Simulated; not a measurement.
# Bands by layer and vacuum level of the (311) face of fcc Sr (9-atom slab), part 3 of 3

Aim: the bands that angle-resolved photoemission would see on the (311) face of fcc Sr (9-atom slab), and the vacuum level.

DFT, PBE, plane-wave PAW, default files, scalar-relativistic.

So far, work function, upper face (eV): step 3 (relaxation) 2.48; step 4 (layer-resolved bands, DOS and potential) 2.48.

## 5. Before relaxation

The unrelaxed cell shows how much of the result comes from relaxation.

input.yaml reads:

```yaml
crystal:
  lattice:
    - [4.3025326315, 0.0, 0.0]
    - [-6.4537989472, 7.1349431934, 0.0]
    - [0.0, 0.0, 27.6768486268]
  atoms:
    - { symbol: Sr, position: [0.363636364, 0.575757576, 0.765146672] }
    - { symbol: Sr, position: [0.181818182, 0.121212121, 0.698860004] }
    - { symbol: Sr, position: [0.0, 0.666666667, 0.632573336] }
    - { symbol: Sr, position: [0.818181818, 0.212121212, 0.566286668] }
    - { symbol: Sr, position: [0.636363636, 0.757575758, 0.5] }
    - { symbol: Sr, position: [0.454545455, 0.303030303, 0.433713332] }
    - { symbol: Sr, position: [0.272727273, 0.848484848, 0.367426664] }
    - { symbol: Sr, position: [0.090909091, 0.393939394, 0.301139996] }
    - { symbol: Sr, position: [0.909090909, 0.939393939, 0.234853328] }
kpoints:
  mp_grid: { grid: [12, 12, 1] }
scf:
  occupations: { method: fermi_dirac, width: 0.05 }
  n_extra_bands: 28
hamiltonian:
  xc: pbe
  pseudopotentials: { kind: paw }
output:
  forces: true
  write_potential: true
  volumetric_format: []
  efg: { contact_densities: true }
  dos:
    projected: true
    de: 0.05
    e_range: [-30, 12]
    method: { smearing: { sigma: 0.15, scheme: gaussian } }
  eigenstates:
    kpoints:
      - [0.5, 0.0, 0.0]
      - [0.46428571, 0.0, 0.0]
      - [0.42857143, 0.0, 0.0]
      - [0.39285714, 0.0, 0.0]
      - [0.35714286, 0.0, 0.0]
      - [0.32142857, 0.0, 0.0]
      # [... 38 more points ...]
      - [0.4, -0.4, 0.0]
      - [0.45, -0.45, 0.0]
    e_range: [-8.0, 4.0]
    unfold:
      supercell_matrix: [[1, 0, 0], [0, 1, 0], [0, 0, 1]]
      layers:
        axis: 3
        edges: [0.090328, 0.334283, 0.40057, 0.59943, 0.665716, 0.909671]
```

Launch:

```console
> dft run input.yaml --threads 4 --pin off --max-ram 12288MiB --backend cpu --events-out ev --progress --plain --runs-dir out
```

Numbers of over 12 decimals in the logs are rounded to 6 here.

The program printed:

```text
[...]
Crystal: 9 atoms, lattice volume = 849.633 Å³
Basis set: ecut = 420 eV, 16629 PW (Γ), exchange–correlation on 60×144×384 points (8 copies of the dense FFT grid, shifted against one another)
Bands: 73, of which v1, the nominal top of the filled ones, is band 45 counted from 1 (44 counted from 0)
Symmetry: 4 space group operations
[...]
k-points: 43 of 144
[...]
SCF iter   1: F=—  HF=-31896.653331 eV  |F-HF|=—  |Δ(HF+E_count)|=         —  Δρ=3.12e-3  dr2=5.65e0  ethr=1.77e-3  ⟨swp⟩=12.3  Hψ=20822  notcnv=0  defer=166
[...]
SCF iter   9: F=-31896.494706 eV  HF=-31896.494706 eV  |F-HF|=7.22e-9  |Δ(HF+E_count)|=   1.06e-8  Δρ=7.14e-7  dr2=1.22e-8  ethr=1.11e-10  ⟨swp⟩=11.5  Hψ=20096  notcnv=0
SCF 1 converged in 9 iterations: F = -31896.494706 eV  dr2 = 1.22e-8
[...]
SCF converged after 9 iterations
Free energy (F): -31896.494706 eV
[...]
Internal energy: -31896.389329 eV  (E = F + TS)
E sigma→0 (E₀):  -31896.442017 eV
Entropy (-TS):   -0.105377 eV (-11.709 meV/atom)
Fermi energy:    2.021460 eV
[...]
--- Forces (eV/Å), atoms counted from 1 ---
  atom   1  Sr     0.00000000     0.04296431    -0.11895919
  atom   2  Sr    -0.00000000    -0.00576262    -0.03458699
  atom   3  Sr    -0.00000000    -0.03309763     0.08408451
  atom   4  Sr     0.00000000     0.00328400     0.00223322
  atom   5  Sr     0.00000000     0.00000000     0.00000000
  atom   6  Sr    -0.00000000    -0.00328400    -0.00223322
  atom   7  Sr     0.00000000     0.03309763    -0.08408451
  atom   8  Sr     0.00000000     0.00576262     0.03458699
  atom   9  Sr    -0.00000000    -0.04296431     0.11895919
  max |Σ_I F_I| component: 0.00e0 eV/Å
[...]
atom   1  Sr V_zz =    -2.891786   η = 0.8903   by run symmetry: allowed
            electrostatic potential = -5499.353563 V   contact ρ = 401093.526912 e/Å³
  atom   2  Sr V_zz =    +2.389526   η = 0.1195   by run symmetry: allowed
            electrostatic potential = -5499.850874 V   contact ρ = 401088.339621 e/Å³
  atom   3  Sr V_zz =    +0.709818   η = 0.1494   by run symmetry: allowed
            electrostatic potential = -5500.096587 V   contact ρ = 401087.266378 e/Å³
  atom   4  Sr V_zz =    +0.411164   η = 0.5223   by run symmetry: allowed
            electrostatic potential = -5500.075898 V   contact ρ = 401087.265312 e/Å³
  atom   5  Sr V_zz =    +0.488801   η = 0.0929   by run symmetry: allowed
            electrostatic potential = -5500.048675 V   contact ρ = 401087.531100 e/Å³
  atom   6  Sr V_zz =    +0.411164   η = 0.5223   by run symmetry: allowed
            electrostatic potential = -5500.075898 V   contact ρ = 401087.265312 e/Å³
  atom   7  Sr V_zz =    +0.709818   η = 0.1494   by run symmetry: allowed
            electrostatic potential = -5500.096587 V   contact ρ = 401087.266378 e/Å³
  atom   8  Sr V_zz =    +2.389526   η = 0.1195   by run symmetry: allowed
            electrostatic potential = -5499.850874 V   contact ρ = 401088.339621 e/Å³
  atom   9  Sr V_zz =    -2.891786   η = 0.8903   by run symmetry: allowed
            electrostatic potential = -5499.353563 V   contact ρ = 401093.526912 e/Å³
--- Band table (eV; the first three rows and the last of 43) ---
  k-point 0: bands = [... 41 lower, 1.0634, 1.3442, 1.6578, 1.7553, 1.9992, 2.0778, 2.1448, 2.2040, ... 24 higher]
  k-point 1: bands = [... 41 lower, 0.9659, 1.2456, 1.5390, 1.7649, 2.0198, 2.1085, 2.1720, 2.2874, ... 24 higher]
  k-point 2: bands = [... 41 lower, 0.8556, 1.0522, 1.3225, 1.6449, 2.1114, 2.1627, 2.2646, 2.3862, ... 24 higher]
  k-point 42: bands = [... 41 lower, 1.3713, 1.4553, 1.7319, 2.0131, 2.0774, 2.2088, 2.2535, 2.3434, ... 24 higher]
```

Elapsed: 2 min, on 4 threads of Arm Neoverse V1, shared host; peak memory 3.1 GiB; 7.9 min of CPU time.

This step gave:

```yaml
free_energy: -31896.4947 eV
energy_at_zero_smearing: -31896.4420 eV
smearing_term_ts: 0.1054 eV
fermi_energy: 2.021 eV
dos_at_the_fermi_level: 12.85 states/eV/cell
work_function_upper_face: 2.487 eV
work_function_lower_face: 2.487 eV
```

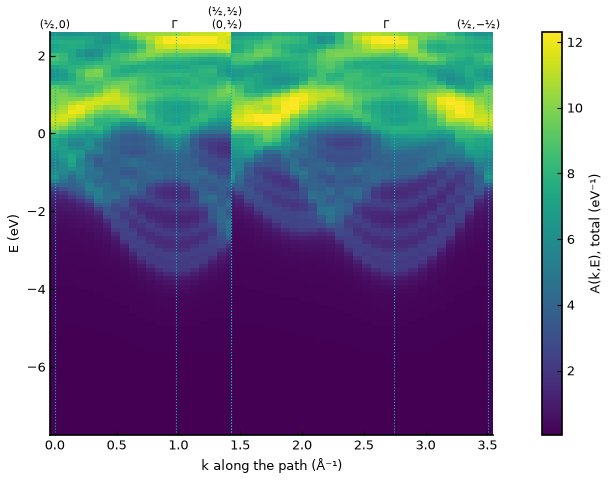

A(k,E), total over k along the path and E. Zero: Fermi level.

Peaks of A(k,E) at the labelled points: for each region the eleven nearest the zero at most, each over 6 % of that point's highest, and the highest may be left out; weight and spread sum the levels within three half widths or 0.3 eV, so near peaks share levels. Peaks of the spectral function, the first 40 of 92 rows:

```
point  weight on  E (eV)  A (1/eV)  weight near the peak  rms spread of levels (eV)
(½,0)      total    -1.1     6.357                     6                      0.252
(½,0)      total    0.38     11.42                    13                      0.293
(½,0)      total    1.96      8.88                     9                      0.281
(½,0)      total    2.36     7.607                    11                      0.377
(½,0)        top   -0.92     1.261                 1.374                       0.29
(½,0)        top    0.66     2.911                 3.593                      0.343
(½,0)        top    1.14     2.282                 2.368                      0.283
(½,0)        top    1.92     3.025                 3.068                      0.275
(½,0)        top    2.38     2.284                  2.97                      0.334
(½,0)     middle   -1.14     2.453                  1.68                      0.178
(½,0)     middle   -0.48      2.15                 2.202                      0.344
(½,0)     middle    0.34     3.714                 4.173                      0.314
(½,0)     middle    0.96     3.396                 3.973                      0.339
(½,0)     middle    2.02     1.679                 1.757                      0.306
(½,0)     middle     2.3     1.797                 1.925                      0.323
    Γ      total   -3.46     2.215                     2                      0.178
    Γ      total   -3.14     2.342                     3                      0.378
    Γ      total   -2.58     2.182                     2                      0.281
    Γ      total   -1.86     2.257                     1                          0
    Γ      total   -0.98     3.918                     3                       0.19
    Γ      total     0.1     8.005                     9                      0.326
    Γ      total    0.46     7.082                     9                      0.333
    Γ      total     1.1     8.446                     9                      0.288
    Γ      total     1.5     8.232                    10                      0.367
    Γ      total    2.38     12.74                    13                      0.257
    Γ        top   -3.14     0.604                 0.717                       0.35
    Γ        top   -2.58     0.643                 0.604                      0.281
    Γ        top   -1.86     0.563                 0.252                          0
    Γ        top    0.12      1.88                 2.265                       0.34
    Γ        top    0.48     1.918                 2.623                      0.367
    Γ        top     1.1     2.474                 2.732                      0.288
    Γ        top     1.5     2.392                 2.826                      0.344
    Γ        top    2.38     2.675                 2.747                      0.272
    Γ     middle   -3.48     0.938                  0.64                       0.14
    Γ     middle   -2.58      0.69                 0.455                      0.249
    Γ     middle   -1.86      0.68                 0.298                          0
    Γ     middle   -0.96     1.434                  1.29                      0.284
    Γ     middle    0.08     2.706                 2.612                       0.27
    Γ     middle     1.1     1.983                  1.95                      0.278
    Γ     middle    1.52      1.99                  2.28                      0.349
```

The DOS has structure finer than the step of the table below, so its rows give means over 2 eV, whole bins alone (the curve runs from -21.3 to 2.33 eV). Peaks (eV: height): total -19.3: 41.2, -18.6: 104, 0.8: 25.2; Sr 4d* 0.8: 24.6; Sr 5s -1.1: 6.94; Sr 5p -1.7: 0.0565; Sr 4p -19.3: 41.2, -18.6: 104.

* holds the states left over by the projection beside any projected weight of its own. Table of DOS by E, zero at the Fermi level; means over each step; values in states/eV/cell:

| E (eV) | total | Sr 4d* | Sr 5s | Sr 5p | Sr 4p |
| --- | --- | --- | --- | --- | --- |
| -20 | 6.34 | 0 | 0.0106 | 0 | 6.33 |
| -18 | 20.7 | 0 | 0.0489 | 0 | 20.6 |
| -16 | 0 | 0 | 0 | 0 | 0 |
| -14 | 0 | 0 | 0 | 0 | 0 |
| -12 | 0 | 0 | 0 | 0 | 0 |
| -10 | 0 | 0 | 0 | 0 | 0 |
| -8 | 0 | 0 | 0 | 0 | 0 |
| -6 | 0 | 0 | 0 | 0 | 0 |
| -4 | 0.330 | 9.3e-4 | 0.328 | 0.00192 | 0 |
| -2 | 4.42 | 0.266 | 4.11 | 0.0415 | 0 |
| 0 | 15.0 | 12.0 | 2.99 | 0.0128 | 0 |

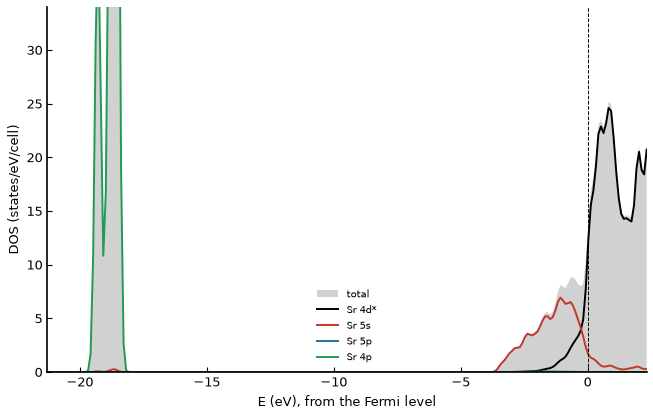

DOS against E. The peaks of deep states run off the scale.

The planar mean, electrostatic potential oscillates, so the rows of the table below give means over windows of 1.87 Å about each position, cut where the curve ends. Its maxima inside the range that stand out by 2 % of the span (Å: eV): 7.5: -1.69, 9.2: -1.41, 11.1: -1.43, 13.0: -1.47, 14.7: -1.47, 16.6: -1.43, 18.5: -1.41, 20.2: -1.69. Its minima: 6.5: -6.86, 8.4: -6.72, 10.2: -6.62, 12.0: -6.70, 13.8: -6.72, 15.7: -6.70, 17.4: -6.62, 19.3: -6.72, 21.2: -6.86.

From the Fermi level. Table of planar mean, electrostatic potential by z; means over each step:

```csv
z (Å),"planar mean, electrostatic potential (eV)"
0.94,2.49
2.81,2.45
4.68,1.71
6.54,-3.82
8.42,-3.93
10.29,-3.88
12.16,-3.91
14.03,-3.91
15.90,-3.91
17.77,-3.89
19.64,-4.00
21.50,-3.28
23.38,2.06
25.25,2.47
27.11,2.49
```

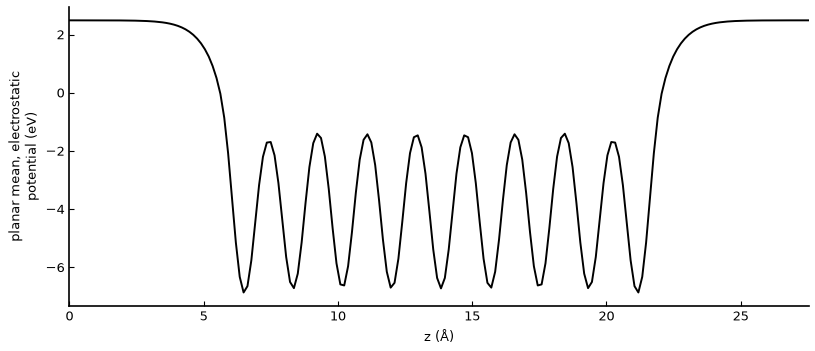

Planar mean, electrostatic potential against z.

Levels are drawn here with a half width of 0.2 eV, so heights of A(k,E) don't compare between steps with other widths.

Side by side:

```csv
quantity,this run,base run,difference
"work function, upper face (eV)",2.4866,2.4779,0.00870
"work function, lower face (eV)",2.4866,2.4779,0.00870
DOS at the Fermi level (states/eV/cell),12.847,12.200,0.647
```

## 6. What came out

| Item | Value |
| --- | --- |
| work function | 2.48 eV |
| states held at the top | 0.71 eV at (½,0) (45 % on each face); 0.72 eV at (½,0) (46 % on each face); 0.94 eV at (0,½) (42 % on each face); 1.87 eV at (½,0) (42 % on each face) |

**Reading.** The Fermi level of the (311) face of fcc Sr (9-atom slab) lies 2.48 eV below the vacuum. 6 levels of weight over 0.3 between −3.0 and 2.6 eV at the labelled points keep to the outer layers (over 36 % in the top region, under 6 % in the middle), as surface states do; of these the nearest to the zero is at 0.71 eV ((½,0)), an empty state that only inverse or two-photon photoemission would see. At 21.2 eV the valence spectrum has its highest listed peak within 10.8 eV at 0.1 eV (Sr 4d*). At 1486.7 eV the valence spectrum has its highest listed peaks within 13 eV at 0.1 eV (Sr 4d*) and 0.6 eV (Sr 5s), and the deeper Sr 4p line at 18.6 eV is higher still (without the spin–orbit splitting that a measurement shows). The shell named is the one with most of the intensity, cross sections included, not always the one with most states there. With the starting positions, the work function stays within 0.02 eV. Small or evenly spaced maxima in the DOS and spectra can be ripples of the k-mesh or the slab's few quantum-well levels.

[Logs are printed without paths, hosts, clocks, repeated set-up lines and the standing remarks that a program may print on its own settings, such as how far it seeks lower states.]

[Hosts, paths, dates, database ids (printed as entryN), source tags and the programs' standing remarks are cut or masked in the printed files.]

[Maps of the electrostatic potential energy from the program leave out the sawtooth potential of an applied field or a dipole correction, so their vacuum need not be flat; work functions include it.]
